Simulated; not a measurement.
# Run report: Ag2O3 (charge −0.25), single-point calculation

Ag2O3 (10 atoms in the cell, total charge −0.25), computed with DFT PBE, scalar-relativistic, plane waves, PAW, no spin polarisation.

The structure derives from an entry of the Crystallography Open Database. Figures and captions count atoms from 1; the log counts them from 0 in places.

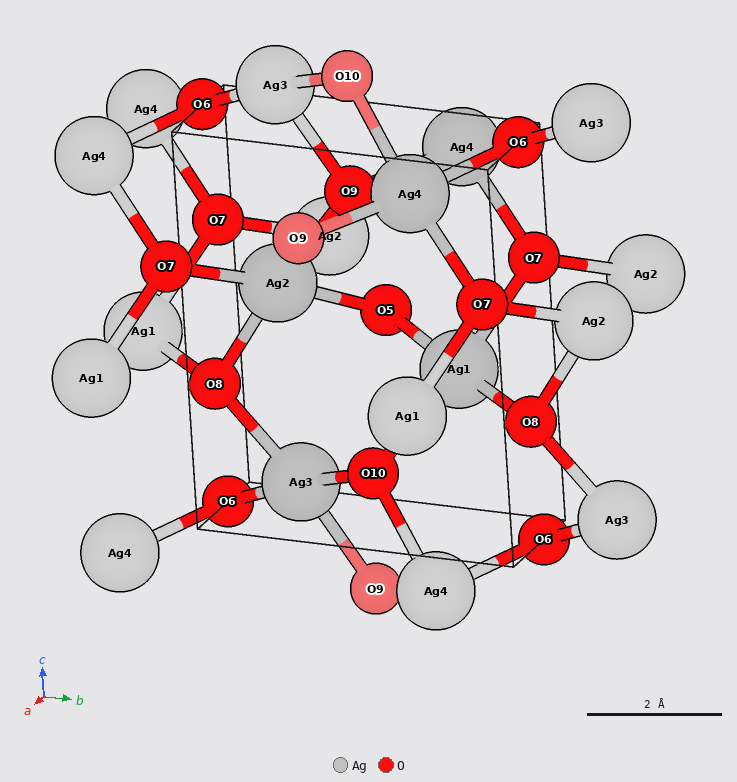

**Figure 1.** The structure (ball-and-stick view of the cell of the calculation, seen slightly off an axis; neighbours outside the cell are drawn fainter; atoms are numbered from 1 in the order of the input). Near neighbours in the crystal (not all of them lie inside the picture): Ag has 4 O at 1.96 to 2.05 Å; O has 2 Ag at 1.96 Å; O has 3 Ag at 2.02 to 2.05 Å.

### Input
```yaml
crystal:
  lattice:
    - [0.0, 0.0, 3.6638]
    - [5.245, 0.0, 1.8319]
    - [0.0, 6.4345, 1.8319]
  atoms:
    - { symbol: Ag, position: [0.4142, 0.765, 0.4066] }
    - { symbol: Ag, position: [0.5858, 0.235, 0.5934] }
    - { symbol: Ag, position: [0.5708, 0.265, 0.0934] }
    - { symbol: Ag, position: [0.9292, 0.735, 0.9066] }
    - { symbol: O, position: [0.1598, 0.5, 0.5] }
    - { symbol: O, position: [0.4098, 0.0, 0.0] }
    - { symbol: O, position: [0.0684, 0.9666, 0.666] }
    - { symbol: O, position: [0.701, 0.0334, 0.334] }
    - { symbol: O, position: [0.4844, 0.4666, 0.834] }
    - { symbol: O, position: [0.785, 0.5334, 0.166] }
total_charge: -0.25
basis:
  ecutwfc: 500
  fft_grid_basis: typed
kpoints:
  mp_grid: { grid: [8, 8, 8] }
hamiltonian:
  xc: pbe
scf:
  occupations: { method: gaussian, width: 0.05 }
output:
  forces: true
  stress: true
  eigenvalues: true
  bader: true
  write_density: true
  volumetric_format: npy
```

Hardware: 2 threads of AMD EPYC (Zen 5), 16 GiB of memory available, shared host.

Launch command:
```bash
dft run input.yaml --threads 2 --pin off --max-ram 4096MiB --backend cpu --events-out ev --progress --plain --runs-dir out
```

### Log
```
Engine: dft, x86_64-unknown-linux-gnu
Pseudopotentials: kind: paw
Pseudopotential: Ag, paw, valence charge 19, recommended cutoff 420 eV (normal), Ag.paw
Pseudopotential: O, paw, valence charge 6, recommended cutoff 420 eV (normal), O.paw
Functional definition: PBE
  parameter kappa = 0.804
  parameter beta = 0.06672455060314922
  exchange = pbe_x(kappa = kappa, mu = beta*pi^2/3)
  correlation = pbe_c(beta = beta)
Crystal: 10 atoms, lattice volume = 123.649 Å³
Basis set: ecut = 500 eV, 3139 PW (Γ), exchange–correlation on 54×90×100 points (8 copies of the dense FFT grid, shifted against one another)
Bands: 68, of which v1, the nominal top of the filled ones, is band 56 counted from 1 (55 counted from 0)
Symmetry: 4 space group operations
Space group: Fdd2 (ITA 43), of the structure as read, at distance tolerance 5.0e-5 Å
k-points: 95 of 512 (time reversal used)
Non-local potential: Ag, projectors of the file, l = 0: 3, l = 1: 2, l = 2: 2, l = 3: 1
Non-local potential: O, projectors of the file, l = 0: 2, l = 1: 2, l = 2: 1
PAW form: soft (Blöchl's): semilocal exchange-correlation on the pseudo side does not see the compensation charge
PAW one-centre angular grid: Ag, 590 points (default); XC on 64 Gauss nodes
PAW one-centre angular grid: O, 110 points (default); XC on 64 Gauss nodes
Initial density: superposition of atomic densities (neutral atoms scaled as one to the charged cell's electrons: chi_scale 0, normalization atom), corrected by the library's trained network
Initial wavefunctions: pseudopotential atomic-orbital guess
Functional: x = pbe(κ = 0.804, μ = 0.2195149727645171), c = pbe(β = 0.06672455060314922)
SCF iter   1: F=—  HF=-33748.967958 eV  |F-HF|=—  |Δ(HF+E_count)|=         —  Δρ=1.77e-2  dr2=3.70e-1  ethr=1.77e-3  ⟨swp⟩=6.0  Hψ=22076  notcnv=0  defer=19
preconditioner: auto → LDOS  [metal: Δε(μ)=0.013 eV  Ē_g=11.872 eV  σ=0.050 eV  W_gap=0.14  n_scr=44 (ndim 8)  ℏωp=29.9 eV  f_vac=0.053  D(μ)=1.73/eV (n_scr^D=8)  β→1.0]
SCF iter   2: F=—  HF=-33748.944995 eV  |F-HF|=—  |Δ(HF+E_count)|=   2.30e-2  Δρ=1.44e-2  dr2=2.09e-1  ethr=3.30e-4  ⟨swp⟩=2.8  Hψ=14597  notcnv=0  defer=622
SCF iter   3: F=—  HF=-33748.892065 eV  |F-HF|=—  |Δ(HF+E_count)|=   5.29e-2  Δρ=1.06e-3  dr2=8.76e-4  ethr=1.87e-4  ⟨swp⟩=2.0  Hψ=9425  notcnv=0  defer=622
SCF iter   4: F=—  HF=-33748.891958 eV  |F-HF|=—  |Δ(HF+E_count)|=   1.07e-4  Δρ=3.12e-4  dr2=7.41e-5  ethr=7.80e-7  ⟨swp⟩=2.0  Hψ=11170  notcnv=0  defer=622
SCF iter   5: F=—  HF=-33748.891981 eV  |F-HF|=—  |Δ(HF+E_count)|=   2.26e-5  Δρ=5.41e-5  dr2=1.58e-6  ethr=6.60e-8  ⟨swp⟩=2.1  Hψ=9656  notcnv=0  defer=622
SCF iter   6: F=-33748.891982 eV  HF=-33748.891982 eV  |F-HF|=2.94e-8  |Δ(HF+E_count)|=   1.07e-6  Δρ=9.59e-6  dr2=5.12e-8  ethr=8.91e-11  ⟨swp⟩=9.1  Hψ=27352  notcnv=0
SCF 1 converged in 6 iterations: F = -33748.891982 eV  dr2 = 5.12e-8
  greatest PAW one-centre occupation: 1.001 electrons in one spin orbital (limit 2), on the Ag atom at site 3 (counted from 0), in its partial waves of l = 0
SCF converged after 6 iterations
Free energy (F): -33748.891982 eV
Harris-Foulkes:  -33748.891982 eV  (|F-HF|=2.94e-8)
Internal energy: -33748.889745 eV  (E = F + TS)
E sigma→0 (E₀):  -33748.890863 eV
Entropy (-TS):   -0.002237 eV (-0.224 meV/atom)
Fermi energy:    11.154501 eV
--- Per-component energies (eV) ---
  E_band       = -1332.948242
  E_kinetic    = 3139.355292
  E_local      = -12554.783289  (includes V_loc(G=0)·N_el)
  E_nonlocal   = 608.552811
  E_hartree    = 5404.867932
  E_xc         = -1178.331198
  E_vxc        = -1499.517148  (∫ρ·V_xc dr)
  E_paw        = -16542.091889  (= ΣΔE_a)
  E_vpaw       = -1836.281118  (= ΣTr[D̂ρ^β])
  E_aug_tail   = 0.006134  (compensation charges beyond the density's cutoff)
  E_ewald      = -12626.465538
  E_smearing   = -0.002237  (= −TS)
  E_closure    = 0.000000  (closes the sum)
  E_deformation_potential = -4.308548  (in the stress; not in F)
  Σ components = -33748.891982   (vs F -33748.891982, Δ=0.00e0)
--- Forces (eV/Å), atoms counted from 1 ---
  atom   1  Ag     0.08195633    -0.04319508     0.08750348
  atom   2  Ag    -0.08195633     0.04319508     0.08750348
  atom   3  Ag     0.08195633     0.04319508     0.08750348
  atom   4  Ag    -0.08195633    -0.04319508     0.08750348
  atom   5  O      0.00000000    -0.00000000    -0.32786940
  atom   6  O     -0.00000000     0.00000000    -0.32786940
  atom   7  O      0.09976500    -0.07688685     0.07648717
  atom   8  O     -0.09976500     0.07688685     0.07648717
  atom   9  O      0.09976500     0.07688685     0.07648717
  atom  10  O     -0.09976500    -0.07688685     0.07648717
  max |Σ_I F_I| component: 2.24e-4 eV/Å
--- Stress (GPa, compression-positive) ---
        8.083556       0.000000       0.000000
        0.000000       8.058250       0.000000
        0.000000       0.000000       6.736606
  P = ⅓ Tr σ = 7.6261 GPa (76.261 kbar)
--- Band table (eV; the first three rows and the last of 95) ---
  k-point 0: bands = ["-81.3631", "-81.3621", "-81.3605", "-81.3603", "-45.0737", "-45.0657", "-45.0491", "-45.0472", "-44.9873", "-44.9820", "-44.9744", "-44.9676", "-44.3777", "-44.3776", "-44.3716", "-44.3699", "-7.9999", "-7.1197", "-7.1007", "-6.9581", "-6.5942", "-6.3500", "3.5683", "3.6391", "3.7613", "4.3455", "4.7770", "4.8132", "5.0602", "5.2424", "5.2474", "5.5732", "5.8861", "6.1348", "6.4084", "6.5013", "6.5245", "6.6979", "6.7581", "6.9080", "6.9306", "7.0891", "7.7402", "7.9880", "8.1635", "8.4383", "8.4966", "8.6290", "8.9245", "9.0105", "9.1449", "9.4628", "9.6426", "10.1266", "10.2242", "10.2579", "11.2380", "12.0861", "12.2270", "12.5020", "14.3199", "18.0608", "18.2927", "18.6678", "19.4907", "20.6194", "20.8359", "21.0993"]
  k-point 1: bands = ["-81.3631", "-81.3621", "-81.3604", "-81.3603", "-45.0735", "-45.0661", "-45.0489", "-45.0472", "-44.9868", "-44.9815", "-44.9749", "-44.9682", "-44.3777", "-44.3777", "-44.3715", "-44.3700", "-7.9753", "-7.1683", "-7.1113", "-6.9491", "-6.5681", "-6.3533", "3.6089", "3.6784", "3.7934", "4.3014", "4.7914", "4.8637", "5.0093", "5.0466", "5.4889", "5.5708", "5.7409", "6.1264", "6.3979", "6.5044", "6.5115", "6.6308", "6.7042", "6.9167", "6.9353", "7.0555", "7.8318", "8.0180", "8.1980", "8.4477", "8.5021", "8.6741", "8.9123", "9.0154", "9.1891", "9.4483", "9.6825", "10.1017", "10.2031", "10.2328", "11.2566", "12.0695", "12.2269", "12.4308", "14.4479", "17.7953", "18.3748", "18.8168", "19.4006", "20.5859", "20.8281", "21.2669"]
  k-point 2: bands = ["-81.3630", "-81.3623", "-81.3604", "-81.3603", "-45.0727", "-45.0671", "-45.0485", "-45.0472", "-44.9854", "-44.9801", "-44.9763", "-44.9699", "-44.3777", "-44.3777", "-44.3713", "-44.3702", "-7.9034", "-7.3113", "-7.0877", "-6.9540", "-6.5123", "-6.3638", "3.7165", "3.7911", "3.8926", "4.2073", "4.7569", "4.8566", "4.8868", "5.0663", "5.4731", "5.5429", "5.7563", "6.0689", "6.3907", "6.4626", "6.4937", "6.5005", "6.5772", "6.9090", "6.9509", "6.9580", "8.0307", "8.0852", "8.2837", "8.3960", "8.6162", "8.7287", "8.8854", "9.0539", "9.2927", "9.4331", "9.7665", "10.0376", "10.1458", "10.1729", "11.3183", "12.0064", "12.2149", "12.2694", "14.8098", "17.2743", "18.4962", "19.1412", "19.1893", "20.5607", "20.7869", "21.0527"]
  k-point 94: bands = ["-81.3622", "-81.3622", "-81.3606", "-81.3606", "-45.0702", "-45.0702", "-45.0497", "-45.0497", "-44.9830", "-44.9830", "-44.9731", "-44.9731", "-44.3809", "-44.3809", "-44.3713", "-44.3713", "-7.3661", "-7.3661", "-7.0380", "-7.0380", "-6.5441", "-6.5441", "3.7908", "3.7908", "4.2667", "4.2667", "4.6552", "4.6552", "4.9519", "4.9519", "5.2638", "5.2638", "5.9687", "5.9687", "6.4592", "6.4592", "6.7195", "6.7195", "6.9911", "6.9911", "7.2739", "7.2739", "7.6969", "7.6969", "8.0105", "8.0105", "8.2661", "8.2661", "8.9146", "8.9146", "9.0969", "9.0969", "9.6377", "9.6377", "10.2634", "10.2634", "11.5361", "11.5361", "12.2361", "12.2361", "18.5202", "18.5202", "18.6927", "18.6927", "19.6377", "19.6377", "20.4504", "20.4504"]
--- Bader charges: 10 sites ---
  site symbol  charge [e]  shift [e]
     0     Ag      1.1514     0.0029
     1     Ag      1.1514     0.0029
     2     Ag      1.1514     0.0029
     3     Ag      1.1515     0.0029
     4      O     -0.7901     0.0028
     5      O     -0.7901     0.0028
     6      O     -0.8189     0.0015
     7      O     -0.8189     0.0015
     8      O     -0.8189     0.0015
     9      O     -0.8189     0.0015
  estimated error of the sums over rays = 3.8e-4 e
```

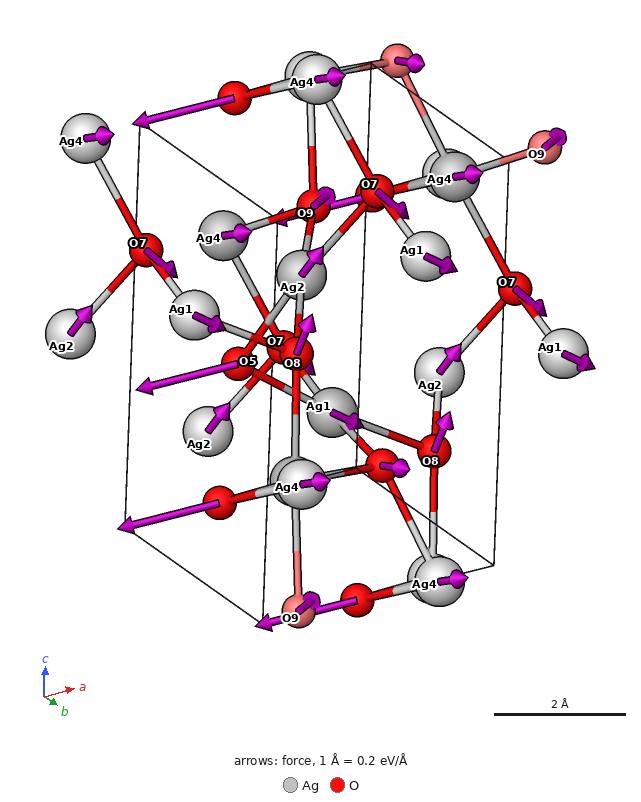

**Figure 2.** Forces on the atoms as pink arrows (ball-and-stick view of the cell of the calculation, seen at an oblique angle; neighbours outside the cell are drawn fainter; atoms are numbered from 1 in the order of the input). The largest act on O5, O6 (0.33 eV/Å); O7, O8, O9, O10 (0.15 eV/Å); all 4 Ag atoms (0.13 eV/Å). The geometry is not a stationary point of this energy.

### Key numbers

```csv
quantity,value
outcome,converged
space group (tolerance 0.01 Å),Fdd2 (43)
electrons treated,112.250
free energy,−33748.8920 eV
Fermi energy,11.155 eV
gap on the k-point mesh,none (metallic)
pressure,7.63 GPa
largest force (length of the vector),0.328 eV/Å
wall time,36 s (CPU time 72 s)
peak memory,0.98 GiB
```
